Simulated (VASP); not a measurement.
# Core-hole spectrum of SrVO3

Aim: an X-ray absorption edge of SrVO3 by the supercell core-hole method. The cell has space group Pm-3m. The start is a cell from a database of measured crystal structures.

Program: VASP 6.6.1. Level of theory: PBE, DFT+U (V d 3 eV), spin-polarised from an antiferromagnetic start; plane waves and PAW (O, Sr_sv, V_sv, O), in the first sound run; inputs show where later runs differ. Results are calculated unless marked as measured.

## (1) The starting structure

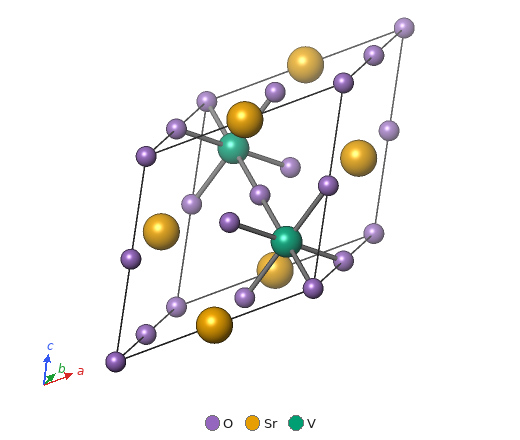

The cell as given, slightly off an axis (oxygen purple, strontium orange, vanadium teal). Some periodic images of atoms are drawn too.

As a file:

```xyz
10
Lattice="3.8409 3.8409 0.0000 0.0000 3.8409 3.8409 3.8409 0.0000 3.8409" Properties=species:S:1:pos:R:3 pbc="T T T"
O     3.8409    3.8409    1.9204
Sr    1.9204    1.9204    1.9204
Sr    5.7614    5.7614    5.7614
V     0.0000    0.0000    0.0000
V     3.8409    3.8409    3.8409
O     3.8409    3.8409    5.7614
O     3.8409    1.9204    3.8409
O     3.8409    5.7614    3.8409
O     1.9204    3.8409    3.8409
O     5.7614    3.8409    3.8409
```

## (2) Supercell without a hole

The cell without a hole gives, with ICORELEVEL = 1, the Kohn-Sham core levels of the initial state. It is a supercell, which puts a hole 5.4 Å from its nearest image.

Input file INCAR:

```
SYSTEM = SrVO3
PREC = Accurate
ENCUT = 400
EDIFF = 1E-05
NELM = 100
ISMEAR = 0
SIGMA = 0.05
LREAL = .FALSE.
ALGO = Normal
GGA = PE
NBANDS = 56
ISPIN = 2
MAGMOM = 0 0 0 2 -2 0 0 0 0 0
LDAU = .TRUE.
LDAUTYPE = 2
LDAUL = -1 -1 2 -1
LDAUU = 0 0 3 0
LDAUJ = 0 0 0 0
LDAUPRINT = 1
LASPH = .TRUE.
LMAXMIX = 4
LWAVE = .FALSE.
LCHARG = .FALSE.
KPAR = 2
NCORE = 4
ICORELEVEL = 1
```

Input file POSCAR:

```
SrVO3
1.0
    3.8409000000      3.8409000000      0.0000000000
    0.0000000000      3.8409000000      3.8409000000
    3.8409000000      0.0000000000      3.8409000000
O Sr V O
1 2 2 5
Direct
    0.7500000000      0.2500000000      0.2500000000
    0.2500000000      0.2500000000      0.2500000000
    0.7500000000      0.7500000000      0.7500000000
    0.0000000000      0.0000000000      0.0000000000
    0.5000000000      0.5000000000      0.5000000000
    0.2500000000      0.7500000000      0.7500000000
    0.2500000000      0.2500000000      0.7500000000
    0.7500000000      0.7500000000      0.2500000000
    0.2500000000      0.7500000000      0.2500000000
    0.7500000000      0.2500000000      0.7500000000
```

Input file KPOINTS:

```
Automatic mesh
0
Gamma
3 3 3
0 0 0
```

The projector-augmented-wave data sets are O, Sr_sv, V_sv and O (PBE family, release 64).

Command:

```bash
$ mpirun -np 8 vasp_std
```

The program printed:

```text
[banner, memory and clock lines left out]
running    8 mpi-ranks, on    1 nodes
 distrk:  each k-point on    4 cores,    2 groups
 distr:  one band on    4 cores,    1 groups

 POSCAR found type information on POSCAR O SrV O
 POSCAR found :  4 types and      10 ions
 LDA part: xc-table for (Slater+PW92), standard interpolation
 POSCAR, INCAR and KPOINTS ok, starting setup
 FFT: planning ... GRIDC
 FFT: planning ... GRID_SOFT
 FFT: planning ... GRID
 WAVECAR not read
 entering main loop
       N       E                     dE             d eps       ncg     rms          rms(c)
DAV:   1     0.773457140701E+03    0.77346E+03   -0.38062E+04  1352   0.127E+03
DAV:   2    -0.336285097735E+02   -0.80709E+03   -0.76990E+03  1568   0.407E+02
DAV:   3    -0.916676636623E+02   -0.58039E+02   -0.57536E+02  1648   0.116E+02
DAV:   4    -0.934410692004E+02   -0.17734E+01   -0.17664E+01  2096   0.168E+01
DAV:   5    -0.935060654154E+02   -0.64996E-01   -0.64973E-01  1800   0.245E+00    0.552E+01
DAV:   6    -0.738552620535E+02    0.19651E+02   -0.12415E+02  1776   0.693E+01    0.243E+01
DAV:   7    -0.733388280779E+02    0.51643E+00   -0.22942E+01  1488   0.384E+01    0.240E+01
DAV:   8    -0.723871781465E+02    0.95165E+00   -0.28791E+00  1752   0.116E+01    0.788E+00
DAV:   9    -0.724976576079E+02   -0.11048E+00   -0.69541E-01  1744   0.406E+00    0.266E+00
DAV:  10    -0.724973559225E+02    0.30169E-03   -0.16094E-01  1488   0.272E+00    0.108E+00
DAV:  11    -0.725059671028E+02   -0.86112E-02   -0.14456E-02  1640   0.700E-01    0.632E-01
DAV:  12    -0.725100390221E+02   -0.40719E-02   -0.60550E-03  1536   0.413E-01    0.206E-01
DAV:  13    -0.725108801530E+02   -0.84113E-03   -0.11044E-03  1872   0.220E-01    0.113E-01
DAV:  14    -0.725109368225E+02   -0.56669E-04   -0.26668E-04  1520   0.973E-02    0.543E-02
DAV:  15    -0.725109206398E+02    0.16183E-04   -0.64392E-05  1560   0.635E-02    0.215E-02
DAV:  16    -0.725109253722E+02   -0.47324E-05   -0.13307E-05  1024   0.236E-02
   1 F= -.72510925E+02 E0= -.72503533E+02  d E =-.147853E-01  mag=    -0.0000
```

Wall time 11 s (8 MPI ranks of Intel Xeon Platinum 8488C (Sapphire Rapids), shared host); peak memory 1.2 GiB.

The logs omit lines about the potential files and the build; timing stands in the text.

Parts of OUTCAR (step 2):

```text
ion  position               nearest neighbor table
   1  0.750  0.250  0.250-   4 1.92   5 1.92   2 2.72   3 2.72   3 2.72   2 2.72
   2  0.250  0.250  0.250-   1 2.72   7 2.72   9 2.72   6 2.72   7 2.72  10 2.72   6 2.72   8 2.72
                             9 2.72   1 2.72   8 2.72  10 2.72   5 3.33   5 3.33   4 3.33   4 3.33
   3  0.750  0.750  0.750-   6 2.72   8 2.72  10 2.72   1 2.72   8 2.72   9 2.72   1 2.72   7 2.72
                            10 2.72   6 2.72   7 2.72   9 2.72   4 3.33   5 3.33   4 3.33   5 3.33
   4  0.000  0.000  0.000-   1 1.92   6 1.92   7 1.92   8 1.92   9 1.92  10 1.92   3 3.33   3 3.33
                             2 3.33   2 3.33   3 3.33   2 3.33   2 3.33   3 3.33
   5  0.500  0.500  0.500-   1 1.92   6 1.92   7 1.92   8 1.92   9 1.92  10 1.92   3 3.33   2 3.33
                             2 3.33   3 3.33   2 3.33   3 3.33   3 3.33   2 3.33
   6  0.250  0.750  0.750-   4 1.92   5 1.92   3 2.72   2 2.72   2 2.72   3 2.72
   7  0.250  0.250  0.750-   4 1.92   5 1.92   2 2.72   2 2.72   3 2.72   3 2.72
   8  0.750  0.750  0.250-   4 1.92   5 1.92   3 2.72   3 2.72   2 2.72   2 2.72
   9  0.250  0.750  0.250-   4 1.92   5 1.92   2 2.72   3 2.72   2 2.72   3 2.72
  10  0.750  0.250  0.750-   4 1.92   5 1.92   3 2.72   2 2.72   3 2.72   2 2.72

  LATTYP: Found a face centered cubic cell.
 ALAT       =     7.6818000000

 Subroutine GETGRP returns: Found 16 space group operations
 (whereof  8 operations were pure point group operations)

The static configuration has the point symmetry C_4v.
 The point group associated with its full space group is D_4h.

 Found      6 irreducible k-points:

   k-points           NKPTS =      6   k-points in BZ     NKDIM =      6   number of bands    NBANDS=     56

   dimension x,y,z NGX =    36 NGY =   36 NGZ =   36
   dimension x,y,z NGXF=    72 NGYF=   72 NGZF=   72

   ENCUT  =  400.0 eV  29.40 Ry    5.42 a.u.   8.86  8.86  8.86*2*pi/ulx,y,z

   NELECT =      82.0000    total number of electrons

 k-points in reciprocal lattice and weights: Automatic mesh
   0.00000000  0.00000000  0.00000000       0.037
   0.33333333  0.00000000  0.00000000       0.296
   0.33333333  0.33333333  0.00000000       0.148
   0.00000000  0.33333333  0.33333333       0.074
  -0.33333333  0.33333333  0.00000000       0.296
   0.00000000 -0.33333333  0.33333333       0.148

atom =   4  type =  3  l = 2

 onsite density matrix

spin component  1

  0.2164 -0.0000 -0.0000  0.0000  0.0000
 -0.0000  0.5135 -0.0000  0.0000 -0.0000
 -0.0000 -0.0000  0.3080  0.0000  0.0000
  0.0000  0.0000  0.0000  0.5135 -0.0000
  0.0000 -0.0000  0.0000 -0.0000  0.3173

spin component  2

  0.1621  0.0000  0.0000 -0.0000  0.0000
  0.0000  0.1478 -0.0000 -0.0000  0.0000
  0.0000 -0.0000  0.2870  0.0000  0.0000
 -0.0000 -0.0000  0.0000  0.1478  0.0000
  0.0000  0.0000  0.0000  0.0000  0.2907

 occupancies and eigenvectors

  o =  0.1478  v =  0.0000  0.0000  0.0000  0.0000  0.0000  0.0000 -0.9991 -0.0000  0.0418 -0.0000      0.0000  0.0000  0.0000  0.0000  0.0000  0.0000  0.0000  0.0000  0.0000  0.0000
  o =  0.1478  v =  0.0000  0.0000  0.0000  0.0000  0.0000  0.0000  0.0418  0.0000  0.9991 -0.0000      0.0000  0.0000  0.0000  0.0000  0.0000  0.0000  0.0000  0.0000  0.0000  0.0000
  o =  0.1621  v =  0.0000  0.0000  0.0000  0.0000  0.0000  1.0000  0.0000  0.0000  0.0000  0.0000      0.0000  0.0000  0.0000  0.0000  0.0000  0.0000  0.0000  0.0000  0.0000  0.0000
  o =  0.2164  v =  1.0000  0.0000  0.0000  0.0000  0.0000  0.0000  0.0000  0.0000  0.0000  0.0000      0.0000  0.0000  0.0000  0.0000  0.0000  0.0000  0.0000  0.0000  0.0000  0.0000
  o =  0.2870  v =  0.0000  0.0000  0.0000  0.0000  0.0000  0.0000 -0.0000  1.0000  0.0000 -0.0000      0.0000  0.0000  0.0000  0.0000  0.0000  0.0000  0.0000  0.0000  0.0000  0.0000
  o =  0.2907  v =  0.0000  0.0000  0.0000  0.0000  0.0000  0.0000  0.0000  0.0000  0.0000  1.0000      0.0000  0.0000  0.0000  0.0000  0.0000  0.0000  0.0000  0.0000  0.0000  0.0000
  o =  0.3080  v =  0.0000  0.0000 -1.0000  0.0000  0.0000  0.0000  0.0000  0.0000  0.0000  0.0000      0.0000  0.0000  0.0000  0.0000  0.0000  0.0000  0.0000  0.0000  0.0000  0.0000
  o =  0.3173  v =  0.0000  0.0000  0.0000  0.0000  1.0000  0.0000  0.0000  0.0000  0.0000  0.0000      0.0000  0.0000  0.0000  0.0000  0.0000  0.0000  0.0000  0.0000  0.0000  0.0000
  o =  0.5135  v =  0.0000  0.9782  0.0000 -0.2078 -0.0000  0.0000  0.0000  0.0000  0.0000  0.0000      0.0000  0.0000  0.0000  0.0000  0.0000  0.0000  0.0000  0.0000  0.0000  0.0000
  o =  0.5135  v =  0.0000  0.2078  0.0000  0.9782 -0.0000  0.0000  0.0000  0.0000  0.0000  0.0000      0.0000  0.0000  0.0000  0.0000  0.0000  0.0000  0.0000  0.0000  0.0000  0.0000

atom =   5  type =  3  l = 2

 onsite density matrix

spin component  1

  0.1621  0.0000  0.0000 -0.0000  0.0000
  0.0000  0.1478 -0.0000  0.0000 -0.0000
  0.0000 -0.0000  0.2870  0.0000 -0.0000
 -0.0000  0.0000  0.0000  0.1478  0.0000
  0.0000 -0.0000 -0.0000  0.0000  0.2907

spin component  2

  0.2164  0.0000 -0.0000  0.0000  0.0000
  0.0000  0.5135  0.0000  0.0000 -0.0000
 -0.0000  0.0000  0.3080  0.0000 -0.0000
  0.0000  0.0000  0.0000  0.5135  0.0000
  0.0000 -0.0000 -0.0000  0.0000  0.3173

 occupancies and eigenvectors

  o =  0.1478  v =  0.0000  0.7998 -0.0000  0.6003 -0.0000  0.0000  0.0000  0.0000  0.0000  0.0000      0.0000  0.0000  0.0000  0.0000  0.0000  0.0000  0.0000  0.0000  0.0000  0.0000
  o =  0.1478  v =  0.0000 -0.6003 -0.0000  0.7998 -0.0000  0.0000  0.0000  0.0000  0.0000  0.0000      0.0000  0.0000  0.0000  0.0000  0.0000  0.0000  0.0000  0.0000  0.0000  0.0000
  o =  0.1621  v =  1.0000  0.0000  0.0000  0.0000  0.0000  0.0000  0.0000  0.0000  0.0000  0.0000      0.0000  0.0000  0.0000  0.0000  0.0000  0.0000  0.0000  0.0000  0.0000  0.0000
  o =  0.2164  v =  0.0000  0.0000  0.0000  0.0000  0.0000  1.0000  0.0000  0.0000  0.0000  0.0000      0.0000  0.0000  0.0000  0.0000  0.0000  0.0000  0.0000  0.0000  0.0000  0.0000
  o =  0.2870  v =  0.0000  0.0000  1.0000  0.0000  0.0000  0.0000  0.0000  0.0000  0.0000  0.0000      0.0000  0.0000  0.0000  0.0000  0.0000  0.0000  0.0000  0.0000  0.0000  0.0000
  o =  0.2907  v =  0.0000 -0.0000 -0.0000  0.0000  1.0000  0.0000  0.0000  0.0000  0.0000  0.0000      0.0000  0.0000  0.0000  0.0000  0.0000  0.0000  0.0000  0.0000  0.0000  0.0000
  o =  0.3080  v =  0.0000  0.0000  0.0000  0.0000  0.0000  0.0000 -0.0000  1.0000  0.0000  0.0000      0.0000  0.0000  0.0000  0.0000  0.0000  0.0000  0.0000  0.0000  0.0000  0.0000
  o =  0.3173  v =  0.0000  0.0000  0.0000  0.0000  0.0000  0.0000  0.0000 -0.0000 -0.0000  1.0000      0.0000  0.0000  0.0000  0.0000  0.0000  0.0000  0.0000  0.0000  0.0000  0.0000
  o =  0.5135  v =  0.0000  0.0000  0.0000  0.0000  0.0000  0.0000 -0.2702  0.0000 -0.9628  0.0000      0.0000  0.0000  0.0000  0.0000  0.0000  0.0000  0.0000  0.0000  0.0000  0.0000
  o =  0.5135  v =  0.0000  0.0000  0.0000  0.0000  0.0000  0.0000  0.9628 -0.0000 -0.2702 -0.0000      0.0000  0.0000  0.0000  0.0000  0.0000  0.0000  0.0000  0.0000  0.0000  0.0000

 the core state eigenenergies are
   1-  1s   -499.8767
   2-  1s -15922.3759  2s  -2144.9488  2p  -1904.3392  3s   -320.9692  3p   -243.3393
       3d   -115.2351
   3-  1s -15922.3759  2s  -2144.9488  2p  -1904.3392  3s   -320.9692  3p   -243.3393
       3d   -115.2351
   4-  1s  -5354.1900  2s   -593.1987  2p   -493.6471
   5-  1s  -5354.1900  2s   -593.1987  2p   -493.6471
   6-  1s   -499.8768
   7-  1s   -500.0084
   8-  1s   -500.0084
   9-  1s   -500.0084
  10-  1s   -500.0084

 E-fermi :   5.9952

 spin component 1
 k-point     1 :       0.0000    0.0000    0.0000
  band No.  band energies     occupation
    ...
     39       4.3706      1.00000
     40       4.3706      1.00000
     41       5.2536      1.00000
     42       5.2536      1.00000
     43       5.7155      1.00000
     44       7.6564      0.00000
     45       7.9540      0.00000
     46       8.2486      0.00000
     47       8.3882      0.00000
     48       8.3882      0.00000
    ...

 k-point     2 :       0.3333    0.0000    0.0000
  band No.  band energies     occupation
    ...
     37       3.4265      1.00000
     38       3.6558      1.00000
     39       3.7186      1.00000
     40       4.0176      1.00000
     41       5.9182      0.98523
     42       5.9991      0.45537
     43       6.5556      0.00000
     44       7.8161      0.00000
     45       8.1221      0.00000
     46       8.1444      0.00000
    ...

 k-point     3 :       0.3333    0.3333    0.0000
  band No.  band energies     occupation
    ...
     37       3.2373      1.00000
     38       3.5681      1.00000
     39       3.5997      1.00000
     40       4.3017      1.00000
     41       5.2895      1.00000
     42       6.4107      0.00000
     43       7.0745      0.00000
     44       7.8815      0.00000
     45       7.8854      0.00000
     46       8.2731      0.00000
    ...

 k-point     4 :       0.0000    0.3333    0.3333
  band No.  band energies     occupation
    ...
     37       3.2905      1.00000
     38       3.4942      1.00000
     39       3.4942      1.00000
     40       4.2093      1.00000
     41       5.8072      1.00000
     42       6.4185      0.00000
     43       6.4185      0.00000
     44       7.6699      0.00000
     45       8.0911      0.00000
     46       8.3045      0.00000
    ...

 k-point     5 :      -0.3333    0.3333    0.0000
  band No.  band energies     occupation
    ...
     37       3.0179      1.00000
     38       3.2092      1.00000
     39       3.2858      1.00000
     40       3.8922      1.00000
     41       5.9642      0.80940
     42       6.3754      0.00000
     43       7.0622      0.00000
     44       7.8295      0.00000
     45       8.0597      0.00000
     46       8.2724      0.00000
    ...

 k-point     6 :       0.0000   -0.3333    0.3333
  band No.  band energies     occupation
    ...
     37       3.0537      1.00000
     38       3.1106      1.00000
     39       3.3016      1.00000
     40       3.7993      1.00000
     41       6.3348      0.00000
     42       6.4147      0.00000
     43       6.6185      0.00000
     44       7.6885      0.00000
     45       8.2512      0.00000
     46       8.2972      0.00000
    ...

  Total        1.1713534      1.1713534      3.0639161      0.0000000     -0.0000000     -0.0000000
  in kB       16.5603511     16.5603511     43.3170086      0.0000000     -0.0000000     -0.0000000
  external PRESSURE =      25.4792369 kB  Pullay stress =       0.0000000 kB

  energy-cutoff  :      400.00
  volume of cell :      113.33
      direct lattice vectors                 reciprocal lattice vectors
     3.840900000  3.840900000  0.000000000     0.130177823  0.130177823 -0.130177823
     0.000000000  3.840900000  3.840900000    -0.130177823  0.130177823  0.130177823
     3.840900000  0.000000000  3.840900000     0.130177823 -0.130177823  0.130177823

 POSITION                                       TOTAL-FORCE (eV/Angst)
 -----------------------------------------------------------------------------------
      3.84090      3.84090      1.92045         0.000000     -0.000000      0.000000
      1.92045      1.92045      1.92045         0.000000      0.000000      0.000000
      5.76135      5.76135      5.76135         0.000000     -0.000000      0.000000
      0.00000      0.00000      0.00000         0.000000      0.000000      0.000010
      3.84090      3.84090      3.84090         0.000000      0.000000     -0.000010
      3.84090      3.84090      5.76135         0.000000      0.000000      0.000000
      3.84090      1.92045      3.84090         0.000000     -0.000000      0.000000
      3.84090      5.76135      3.84090         0.000000      0.000000      0.000000
      1.92045      3.84090      3.84090        -0.000000      0.000000      0.000000
      5.76135      3.84090      3.84090         0.000000      0.000000      0.000000
 -----------------------------------------------------------------------------------
    total drift:                                0.000000      0.000000     -0.000000

  FREE ENERGIE OF THE ION-ELECTRON SYSTEM (eV)
  ---------------------------------------------------
  free  energy   TOTEN  =       -72.5109253722 eV

  energy  without entropy=      -72.4961400394  energy(sigma->0) =      -72.50353271

[... 2 further parts left out ...]
```

The magnetic state follows from one typed start and may not be the lowest. The k-mesh is coarse for a metal. These are scalar-relativistic Kohn-Sham levels of the ground state, with no core hole, so they are not binding energies.

This step gave:

- free energy (TOTEN): -72.5109 eV
- energy at zero smearing: -72.5035 eV
- Fermi energy: 5.995 eV
- pressure: 2.548 GPa

The two shallowest core shells, for the first atom of each element alone. Core levels, by row:

```csv
atom,shell,level below the Fermi level (eV)
O1,1s,505.9
Sr2,3p,249.3
Sr2,3d,121.2
V4,2s,599.2
V4,2p,499.6
O7,1s,506
```

(Part 1 of 3 ends here.)

[Lines on the potential files, build, host, timing and source positions are cut from VASP's logs without a mark.]

[Logs are printed without paths, hosts, clocks, repeated set-up lines and the standing remarks that a program may print on its own settings, such as how far it seeks lower states.]

[Hosts, paths, dates, database ids (printed as entryN), source tags and the programs' standing remarks are cut or masked in the printed files.]
